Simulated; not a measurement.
# LaMg (Pm-3m): heat capacity C_V against temperature, fitted and tested on a withheld row

System: LaMg (Pm-3m), 1 La and 1 Mg in the cell. Cell as run: a = 3.908, b = 3.908, c = 3.908 Å, angles 90.0, 90.0, 90.0°, 2 atoms. From the study “Lattice dynamics of LaMg (Pm-3m)”.

Method: DFT PBEsol, scalar-relativistic, plane waves, PAW; PAW set soft_1. Settings shared by all rows: cutoff 420 eV, 12×12×12 k-mesh, 4×4×4 q-mesh, Methfessel-Paxton occupations, smearing width 0.2 eV, PAW set soft 1. The program's warnings: eigensolver not converged. The phonon runs are without spin polarisation, although the cell has an odd electron count. Spin-orbit coupling is left out, which can matter for the heavy elements here. A phonon run warned that its eigensolver left some bands unconverged in a pass. These are harmonic frequencies at zero temperature: anharmonic shifts, linewidths and thermal expansion are left out.

Harmonic thermodynamic functions per atom, from the density of states. Interpolated from a 4×4×4 q mesh.

Results; the value marked ? is withheld:

```
temperature (K)  heat capacity C_V (J/mol-atom/K)
              0                              0.00
             50                             10.62
            100                             18.36
            200                             22.89
            300                                 ?
            400                             24.40
            500                             24.59
            600                             24.70
            700                             24.76
            800                             24.80
            900                             24.83
           1000                             24.85
```

Q: Fit the rows given and predict the heat capacity C_V at temperature = 300 K.

**Law.** At high temperature the harmonic heat capacity approaches 3R as C_V = 3R (1 − Θ²/20T² + b/T⁴), a parabola in 1/T², with Θ the second-moment Debye temperature. Only rows above 0.85 × 3R are used. In symbols, C_V = c0 + c1 w + c2 w², w = 10⁴/T², with heat capacity C_V in J/mol-atom/K.

**Fit.** Least squares on 8 rows gives c0 = 24.9374, c1 = -8.7304 and c2 = 2.1637.

```
temperature (K)         w  computed     fit  computed − fit
            200      0.25     22.89  22.890           0.000
            400    0.0625     24.40  24.400           0.000
            500      0.04     24.59  24.592          -0.002
            600  0.027778     24.70  24.697           0.003
            700  0.020408     24.76  24.760           0.000
            800  0.015625     24.80  24.802          -0.002
            900  0.012346     24.83  24.830           0.000
           1000      0.01     24.85  24.850           0.000
```

The intercept, 24.94, stands against 3R = 24.94 J/(mol K). From the linear term, Θ = √(−20 × 10⁴ c1 / c0) = 265 K.

**Prediction.** At temperature = 300 K, w = 0.11111, so the law predicts 23.994 J/mol-atom/K. The computed value is 23.99 J/mol-atom/K, within one unit of its last digit of the prediction. The row lies between fitted rows, so this is an interpolation. The miss is of the size of the rounding of the printed values.

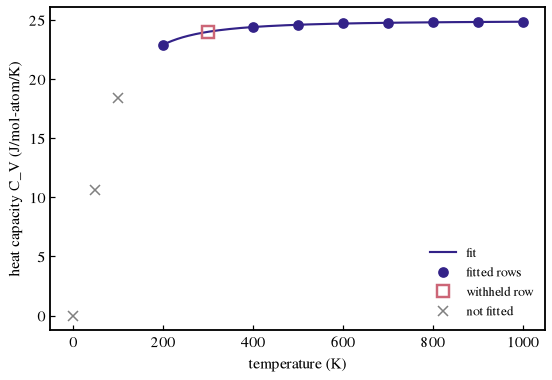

The rows, the fitted law and the withheld row.

Measured cost: 7.9 min on 4 threads of Intel Xeon Platinum 8488C (Sapphire Rapids), shared host (DFPT phonons, PBEsol, LaMg, 2 atoms, k-mesh 12×12×12, cutoff 420 eV, q-mesh 4×4×4).

[Logs are printed without paths, hosts, clocks, repeated set-up lines and the standing remarks that a program may print on its own settings, such as how far it seeks lower states.]

[Hosts, paths, dates, database ids (printed as entryN), source tags and the programs' standing remarks are cut or masked in the printed files.]
